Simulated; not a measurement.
# The substitutional impurity P_Ga in GaN (P6_3mc) at charge +1, part 2 of 2

How does the lattice of GaN (P6_3mc) respond to P_Ga at charge +1, and which states lie at the filling edge? The model is a cell of 72 host atoms with 1 Ga taken out and 1 P put in.

Plane-wave PAW DFT, r2SCAN; relaxation and single points of a defect supercell at fixed charge in a uniform background.

So far: Starting point; Relaxation, r2SCAN.

### Step 2. Relaxation, r2SCAN (continued)

Level of this step: plane-wave PAW DFT, r2SCAN; relaxation of all atoms of a defect supercell at fixed charge in a uniform background; PAW set soft_1.

Relaxation path:

| step | energy less that of the first step (eV) | largest force component (eV/Å) |
| --- | --- | --- |
| 1 | 0.0000 | 1.4652 |
| 2 | -1.3551 | 1.0227 |
| 3 | -2.0329 | 1.5106 |
| 4 | -2.1072 | 1.1587 |
| 5 | -2.2131 | 0.5170 |
| 6 | -2.1922 | 1.1760 |
| 7 | -2.2736 | 0.1798 |
| 8 | -2.2574 | 0.4189 |
| 9 | -2.2817 | 0.0588 |
| 10 | -2.2829 | 0.0271 |
| 11 | -2.2830 | 0.0165 |

Relaxation steps 6, 8 were tried and not accepted.

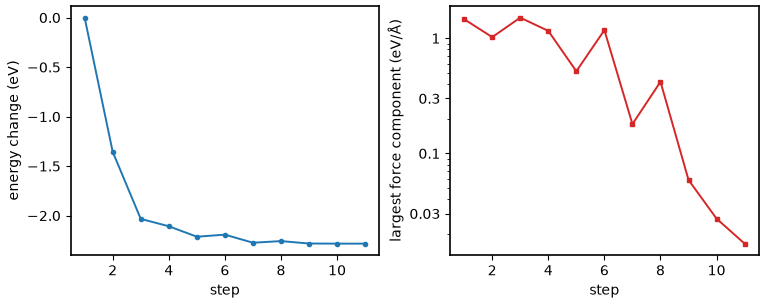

Energy and largest force along the relaxation.

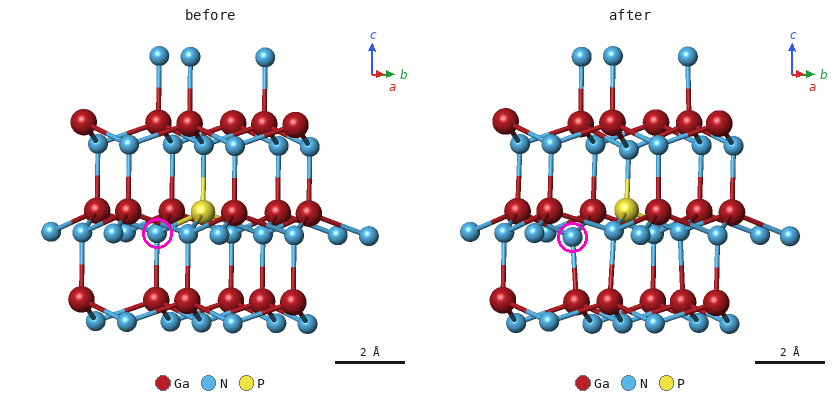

Before and after: the atoms that start within 5 Å of the centre. N11, which moves most, is ringed if it is among them.

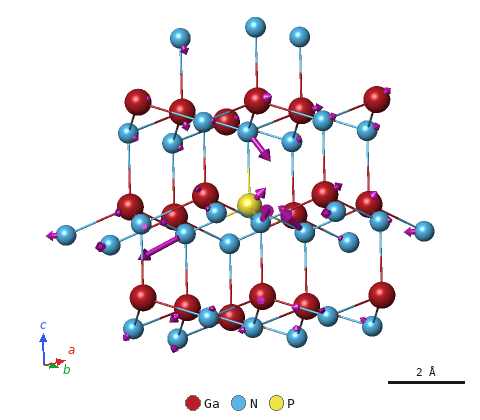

Displacements in the relaxation from the typed sites near the centre, exaggerated, the mean shift taken out; the longest in the cell stands for 0.29 Å.

The atoms that moved most (Å, from the sites as typed, ahead of the random displacement, the mean shift of all atoms taken out):

| atom | dx | dy | dz | length |
| --- | --- | --- | --- | --- |
| N11 | -0.238 | -0.121 | -0.113 | 0.290 |
| N43 | 0.049 | -0.185 | 0.097 | 0.215 |
| N35 | -0.101 | 0.138 | 0.095 | 0.195 |
| N40 | 0.095 | 0.056 | -0.145 | 0.182 |
| P34 | 0.071 | 0.020 | 0.060 | 0.095 |
| Ga9 | -0.055 | -0.032 | -0.045 | 0.078 |
| N51 | -0.045 | -0.055 | -0.001 | 0.071 |
| N59 | -0.070 | -0.012 | -0.004 | 0.071 |

The largest force component ends at 0.0165 eV/Å, within the tolerance of 0.02 eV/Å. The energy fell by 2.28 eV, counted from the randomly displaced start.

Neighbours of P34 at the end:

| atom | distance (Å) |
| --- | --- |
| N35 | 1.738 |
| N43 | 1.740 |
| N40 | 1.749 |
| N11 | 2.323 |
| Ga13 | 3.120 |
| Ga58 | 3.135 |
| Ga37 | 3.140 |
| Ga66 | 3.145 |
| Ga26 | 3.155 |
| Ga45 | 3.157 |
| Ga33 | 3.184 |
| Ga42 | 3.190 |
| Ga41 | 3.193 |

### Step 3. Levels and charges at this geometry

The relaxed structure is kept and the sampling changed to a 2×2×2 shifted mesh. This run also reports how far each state near the gap is spread, and the spin density at the nuclei.

The sampling is now a 2×2×2 shifted mesh.

qp1_M1.point/input.yaml

```yaml
crystal:
  checkpoint: "../qp1_M1.relax.run"
  host: checkpoint
total_charge: 1
basis:
  ecutwfc: 500
  xc_grid: 2
hamiltonian:
  xc: r2scan
  pseudopotentials: { kind: paw, paw: { folder: soft_1 } }
kpoints:
  mp_grid: { grid: [2, 2, 2], shift: [0.5, 0.5, 0.5] }
magnetization:
  spin_polarized: true
  initial_magnetization: 1
  spin_locking: { lock_magnetization: hard }
scf:
  occupations: { method: fermi_dirac, width: 0.01 }
  max_iter: 80
output:
  forces: true
  eigenvalues: true
  charged_corrections:
    epsilon: [5.83, 5.83, 6.02]
    static_epsilon: [10.1, 10.1, 11.19]
    defect_position: [0.444444, 0.555556, 0.499553]
  eigenstates: { localisation: true }
  populations: true
  efg: {}
checkpoint:
  read: "../qp1_M1.relax.run"
  write: "../qp1_M1.point.run"
  compress: false
  write_wavefunctions: false
  write_every: 100000
```

The run is started by

```sh
$ dft run input.yaml --threads 8 --pin off --max-ram 15073MiB --backend cpu --events-out ev --progress --plain --runs-dir out
```

Numbers of over 12 decimals in the logs are rounded to 6 here.

What it wrote:

```text
[...]
crystal.checkpoint: the structure is that of <dir>, a `relax` run, at its step 11: its result, under r2scan at a charge of 1 e; 72 atoms read, 0 with a starting moment; crystal.structure_sha256 for this input is
[...]
Crystal: 72 atoms, lattice volume = 818.845 Å³
Basis set: ecut = 500 eV, 20899 PW (Γ), exchange–correlation on 144×144×160 points (8 copies of the dense FFT grid, shifted against one another)
Bands: 392, of which v1, the nominal top of the filled ones, is band 320 counted from 1 (319 counted from 0)
Symmetry: 1 space group operations
[...]
k-points: 4 of 8 (time reversal used)
[...]
Stability of the state it starts from, as read at its close in the collinear treatment: not read, because the mixer in use, unlike msr1, does not test its closes by its own steps (another_mixer); its run was given moments
Starting moments: Σ|m| = 1 μB on 72 of 72 sites; this step starts from the density that it was given
[...]
SCF iter  11: F=-147326.890340 eV  HF=-147326.890340 eV  |F-HF|=2.07e-9  |Δ(HF+E_count)|=   1.51e-9  Δρ=7.11e-7 (↑6.93e-7 ↓7.11e-7)  dr2=6.94e-9  dr2_τ=7.61e-11  dr2_m=3.14e-10  M=1.000 μB ∫|m|=1.147 μB  ethr=5.15e-12  ⟨swp⟩=3.5  Hψ=8244  notcnv=0
SCF 1 converged in 11 iterations: F = -147326.890340 eV  dr2 = 6.94e-9
[...]
this state was not tested for a lower state beside it, because the mixer in use, unlike msr1, does not test its closes by its own steps (another_mixer; see scf.mixing.algorithm and scf.lower_state_search)
SCF converged after 11 iterations
Magnetization: 1.0000 μB (320.0000 up, 319.0000 down)
Absolute magnetization: 1.1504 μB (∫|ρ↑−ρ↓|, with the PAW one-centre terms)
[...]
Per-site moments (μB) at R_I (Å): [(9.937944502858423e-5, 0.800718), (-0.000494703, 0.783308), (-0.00134156, 0.795931), [... 69 left out ...]
Free energy (F): -147326.890340 eV
[...]
Internal energy: -147326.890340 eV  (E = F + TS)
E sigma→0 (E₀):  -147326.890340 eV
Fermi energy:    12.071901 (↑ 12.184677, ↓ 10.893984) eV
[...]
--- Forces (eV/Å), atoms counted from 1 ---
  atom   1  Ga    -0.01763329     0.00301660     0.00215893
  atom   2  Ga    -0.06159626    -0.04718710    -0.02201438
  [... 8 atoms left out ...]
  atom  11  N      0.16988845     0.00119644     0.11762724
  [... 1 atom left out ...]
  atom  13  Ga    -0.04172506    -0.01640815     0.03091253
  [... 12 atoms left out ...]
  atom  26  Ga     0.02343832    -0.05110882     0.01321834
  [... 6 atoms left out ...]
  atom  33  Ga    -0.00562290    -0.00248531    -0.03395866
  atom  34  P      0.01417103     0.12841881    -0.04330146
  atom  35  N     -0.18025577     0.00580837     0.06271109
  [... 4 atoms left out ...]
  atom  40  N     -0.02694469    -0.08517218    -0.19083334
  atom  41  Ga     0.00094736     0.01981275    -0.00716961
  atom  42  Ga     0.00762639     0.02076893     0.00383960
  atom  43  N      0.06458914    -0.09702762     0.06641258
  [... 29 atoms left out ...]
  max |Σ_I F_I| component: 2.76e-3 eV/Å
--- PAW observables at the nuclei: V_zz in 10²¹ V/m², potentials from the cell's mean, atoms counted from 1 ---
  [... 20 lines on atoms farther from the defect left out ...]
  atom  11  N  V_zz =    +0.252417   η = 0.6336   by run symmetry: allowed
            electrostatic potential = -518.400105 V   contact ρ = 1414.062330 e/Å³   contact ρ_s (e/Å³): all electrons +2.368131, valence +2.746652
  [... 2 lines on atoms farther from the defect left out ...]
  atom  13  Ga V_zz =    +6.504429   η = 0.3875   by run symmetry: allowed
[...]
atom  26  Ga V_zz =    +6.466357   η = 0.4819   by run symmetry: allowed
[...]
atom  33  Ga V_zz =    +7.432690   η = 0.1494   by run symmetry: allowed
[...]
atom  34  P  V_zz =    -7.090860   η = 0.0388   by run symmetry: allowed
[...]
atom  35  N  V_zz =    +3.613646   η = 0.0545   by run symmetry: allowed
[...]
atom  40  N  V_zz =    +3.763289   η = 0.0562   by run symmetry: allowed
[...]
atom  41  Ga V_zz =    +7.342907   η = 0.1901   by run symmetry: allowed
[...]
atom  42  Ga V_zz =    +6.629866   η = 0.5030   by run symmetry: allowed
[...]
atom  43  N  V_zz =    +3.742336   η = 0.0738   by run symmetry: allowed
[...]
F Makov-Payne    = n/a  (the rows are of the electrons' constant alone; dft place-levels tells what screens the charge)
[...]
--- Band table (eV; the first three rows and the last of 8) ---
[...]
[... further k-points left out ...]
--- Löwdin populations: 72 sites ---
  site symbol       q [e]    m [muB]
     0     Ga     12.1390     0.0003
     1     Ga     12.1533    -0.0085
  [... 8 atoms left out ...]
    10      N      5.7726     0.3968
  [... 1 atom left out ...]
    12     Ga     12.1421    -0.0008
  [... 12 atoms left out ...]
    25     Ga     12.1390    -0.0002
  [... 6 atoms left out ...]
    32     Ga     12.1412     0.0000
    33      P      3.7189     0.3748
    34      N      5.7757     0.0384
  [... 4 atoms left out ...]
    39      N      5.7798     0.0413
    40     Ga     12.1422     0.0001
    41     Ga     12.1379     0.0001
    42      N      5.7749     0.0266
  [... 29 atoms left out ...]
  spilling = 0.001931 (of n_electrons = 639.000000)
```

Elapsed: 3.9 min, on 8 threads of Arm Neoverse V2, shared host; peak memory 11 GiB.

Reading the cycles: dr2 is the Hartree energy of the density residual (eV), the measure of convergence; HF is the Harris–Foulkes estimate of the energy, which meets the free energy F at convergence.

Under r2SCAN at a 2×2×2 shifted mesh the largest force component on this structure is 0.19 eV/Å, so it isn't at rest in these settings.

States next to the filling edge at the first k-point, on the run's own zero (eigenstates.tsv). The participation number counts the atoms that a state is spread over, of 72; bands count from 0.

| spin | band | energy (eV) | occupation | participation | largest share on | share |
| --- | --- | --- | --- | --- | --- | --- |
| down | 313 | 8.766 | 1.00 | 42.3 | N4 | 0.05 |
| down | 314 | 8.797 | 1.00 | 41.4 | N31 | 0.04 |
| down | 315 | 8.848 | 1.00 | 47.2 | N11 | 0.05 |
| down | 316 | 8.861 | 1.00 | 41.6 | N31 | 0.05 |
| down | 317 | 9.082 | 1.00 | 42.9 | N11 | 0.04 |
| down | 318 | 9.141 | 1.00 | 41.3 | N12 | 0.04 |
| down | 319 | 12.999 | 0.00 | 8.9 | N11 | 0.24 |
| down | 320 | 13.261 | 0.00 | 44.6 | P34 | 0.09 |
| down | 321 | 13.949 | 0.00 | 48.2 | Ga42 | 0.05 |
| down | 322 | 14.026 | 0.00 | 54.5 | Ga13 | 0.05 |
| down | 323 | 14.144 | 0.00 | 51.5 | P34 | 0.06 |
| up | 314 | 8.780 | 1.00 | 42.8 | N31 | 0.04 |
| up | 315 | 8.796 | 1.00 | 45.8 | N39 | 0.04 |
| up | 316 | 8.848 | 1.00 | 40.3 | N31 | 0.05 |
| up | 317 | 9.060 | 1.00 | 42.8 | N7 | 0.04 |
| up | 318 | 9.120 | 1.00 | 40.7 | N7 | 0.04 |
| up | 319 | 11.682 | 1.00 | 5.1 | N11 | 0.31 |
| up | 320 | 13.198 | 0.00 | 62.4 | P34 | 0.03 |
| up | 321 | 13.883 | 0.00 | 39.4 | P34 | 0.07 |
| up | 322 | 13.976 | 0.00 | 44.9 | P34 | 0.07 |
| up | 323 | 14.053 | 0.00 | 37.7 | P34 | 0.10 |
| up | 324 | 14.151 | 0.00 | 44.8 | P34 | 0.08 |

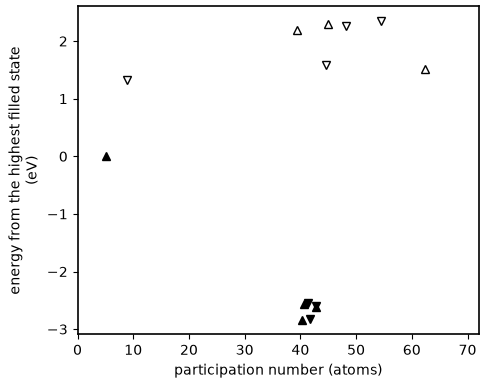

States next to the filling edge at the first k-point: energy against spread. Filled marks are occupied, open marks empty; triangles up and down are the spins.

Under r2SCAN at the first k-point of a 2×2×2 shifted mesh, the highest filled state is spin up, spread over 5 of 72 atoms, and the lowest empty one, 1.32 eV above it, is spin down, spread over 9 of 72 atoms.

Valence electrons by atom (Löwdin), nearest atoms first, with the excess over far atoms of the same element, which can also hold differences between inequivalent host sites (the log counts sites from 0):

| atom | distance from the centre (Å) | electrons | excess |
| --- | --- | --- | --- |
| P34 | 0.10 | 3.719 | - |
| N43 | 1.74 | 5.775 | -0.036 |
| N35 | 1.76 | 5.776 | -0.036 |
| N40 | 1.82 | 5.780 | -0.032 |
| N11 | 2.23 | 5.773 | -0.039 |
| Ga13 | 3.13 | 12.142 | 0.002 |
| Ga41 | 3.15 | 12.142 | 0.002 |
| Ga33 | 3.15 | 12.141 | 0.002 |

The largest moments in the atoms' spheres: N11 0.32, P34 0.14, N40 0.04, N35 0.04, N43 0.03, N59 0.02 μB.

Contact couplings A = (2/3) μ0 ge μB gN μN ρs / (2S h), for each element's most abundant magnetic isotope:

| atom | isotope | distance from the centre (Å) | contact spin density (e/Å³) | A (MHz) |
| --- | --- | --- | --- | --- |
| P34 | 31P | 0.10 | 10.8 | 2902.3 |
| Ga58 | 69Ga | 3.20 | 0.847 | 135.1 |
| Ga66 | 69Ga | 3.20 | 0.751 | 119.7 |
| N11 | 14N | 2.23 | 2.37 | 113.4 |
| Ga45 | 69Ga | 3.22 | 0.368 | 58.7 |
| Ga2 | 69Ga | 3.22 | -0.293 | -46.7 |
| Ga10 | 69Ga | 3.24 | -0.276 | -44.0 |
| Ga9 | 69Ga | 3.25 | -0.263 | -41.9 |
| Ga37 | 69Ga | 3.22 | 0.251 | 40.0 |
| N40 | 14N | 1.82 | 0.729 | 34.9 |

From the caveats of place-levels on the r2SCAN run of this state at a 2×2×2 shifted mesh, each cut to its opening words:

- charge +1 (1 μB): it parts from the run at its places by a charge that spreads by about 1.8 Å along one vector (1.4 Å or more is wide), by the spins about the atoms, where the [...]
- charge +1 (1 μB): its displacements don't fall off away from the defect: farther atoms stand 0.015 Å off the host's places
- charge +1 (1 μB): flagged: stability check not made

### Step 4. Summary of results

```
charge                                                                 : +1
total moment                                                           : 1.00 μB, locked in the input
energy gained in the first finished relaxation of this state as set up : 2.28 eV, from the randomly displaced start
largest displacement from the ideal sites                              : 0.29 Å
neighbours of P34                                                      : N 1.74, N 1.74, N 1.75, N 2.32, Ga 3.12, Ga 3.14, Ga 3.14, Ga 3.15, Ga 3.15, Ga 3.16, Ga 3.18, Ga 3.19, Ga 3.19 Å
move of P34 off its site                                               : 0.10 Å
highest filled state at the first k-point                              : spin up, spread over 5 of 72 atoms
lowest empty state at the first k-point                                : 1.32 eV above it, spin down, spread over 9 of 72 atoms
largest moment in an atom's sphere                                     : 0.32 μB on N11
```

At charge +1 the cell relaxes by 2.28 eV from its start (a figure that depends in part on that start) in its first finished relaxation; after the last one (r2SCAN) atoms stand up to 0.29 Å from the ideal sites; at the first k-point the highest filled state is spread over 5 of 72 atoms and the lowest empty one lies 1.32 eV above it. place-levels (r2SCAN) holds charge +1 at 1 μB, and puts (+2/+1) at 3.37 eV (no change of the lowest state) and (+1/0) at 2.24 eV (no change of the lowest state) above the valence top, with a gap of 2.35 eV. The energy fell by 2.283 eV from the randomly displaced start; against the sites as typed, N11 ends farthest off, by 0.29 Å, once the mean shift is taken out. Against a neutral run at the same places, place-levels reads the difference in charge as wide (1.81 Å where it is widest against the cell, wide from 1.43 Å); the carrier so read can be that of either run. Keep in mind: r2SCAN makes the gap too small and tends to spread out bound carriers; force components of up to 0.19 eV/Å remain in a run at the final settings.

[Logs are printed without paths, hosts, clocks, repeated set-up lines and the standing remarks that a program may print on its own settings, such as how far it seeks lower states.]

[Hosts, paths, dates, database ids (printed as entryN), source tags and the programs' standing remarks are cut or masked in the printed files.]

[A defect's name tells the site on which it was built; relaxed atoms can leave that site.]

[For some hosts the program warned that the k-mesh of the response run may be too coarse for force constants and the static dielectric constant; such warnings are not shown here.]
